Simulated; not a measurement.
# How the lattice of Li₂O takes up heat

Li₂O in the cubic space group Fm3̄m; a = 4.491 Å. The phonons behind the curve were computed with LDA by density-functional perturbation theory on 4 × 4 × 4 wavevectors (a plane-wave cutoff of 1143 eV and 12 × 12 × 12 k-points).

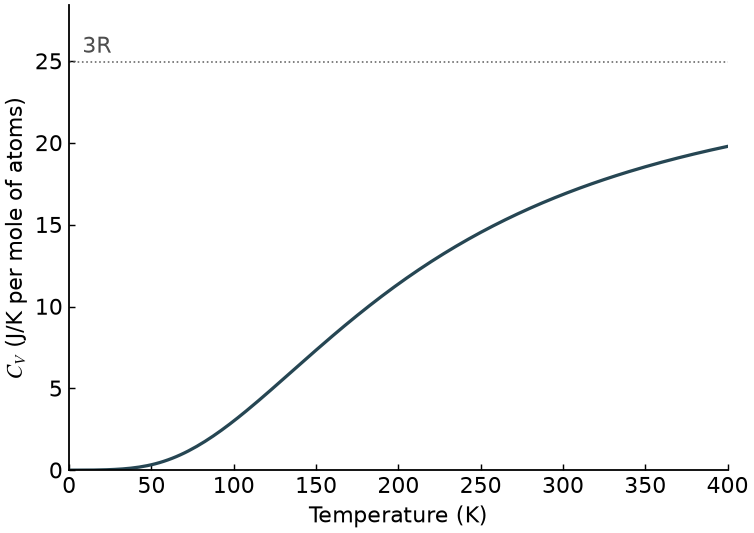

At 300 K the heat capacity is 16.8 J/K per mole of atoms, 68 % of the classical 3R = 24.9. Half of 3R is reached at 216 K. The highest phonon frequency is 757 cm⁻¹, which corresponds to 1089 K: far below that temperature the stiffest modes are hardly excited. The calculation is harmonic and at constant volume, so a measured heat capacity at constant pressure lies somewhat higher at high temperature.

Run time: 4.4 min on 4 threads of Arm Neoverse V1, shared host (DFPT phonons, LDA, Li2O, 3 atoms, k-mesh 12×12×12, cutoff 1142.9 eV, q-mesh 4×4×4).
